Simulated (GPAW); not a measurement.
# X-ray absorption near the Be K edge of BePd beside the emission into the same level

BePd in the cubic space group Pm3̄m; a = 2.813 Å. The nearest neighbours of the Be atom in question are eight Pd at 2.44 Å and six Be at 2.81 Å. GPAW gave the spectrum, with LDA and dipole transitions into the empty bands. The core level stays filled, so the final states are those of the ground state. The lines are broadened by a Gaussian of 0.9 eV full width that widens to 3.5 eV at 25 eV.

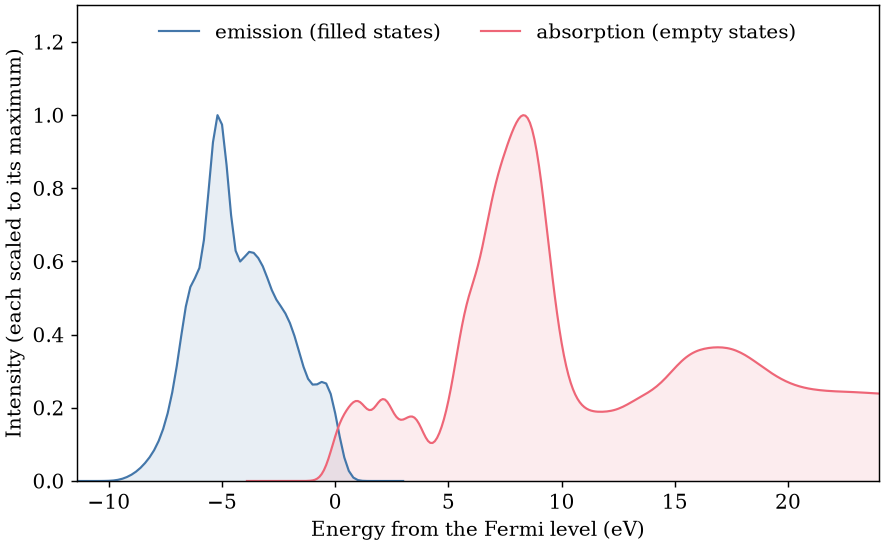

The emission is strongest 5.2 eV below the Fermi level, the absorption 8.3 eV above it. There is no gap on the mesh used, so the filled and empty parts meet. Both parts show the p character at the Be atom: emission that of the filled bands, absorption that of the empty ones. Such bands belong to the neighbours as well. The missing core hole would change the absorption, in the first few eV most of all.

Unless a measurement is named, the values are calculated.

Run times and hardware (GPAW, LDA, BePd, 2 atoms, cutoff 430 eV), all on 4 MPI ranks of AMD EPYC 9R14 (Zen 4), shared host:

| run | k-mesh | spectrum's k-mesh | empty bands | wall time |
| --- | --- | --- | --- | --- |
| SCF | 9×9×9 | – | – | 3.5 s |
| core-level spectrum | 12×12×12 | 11×11×11 | 22 | 6 s |
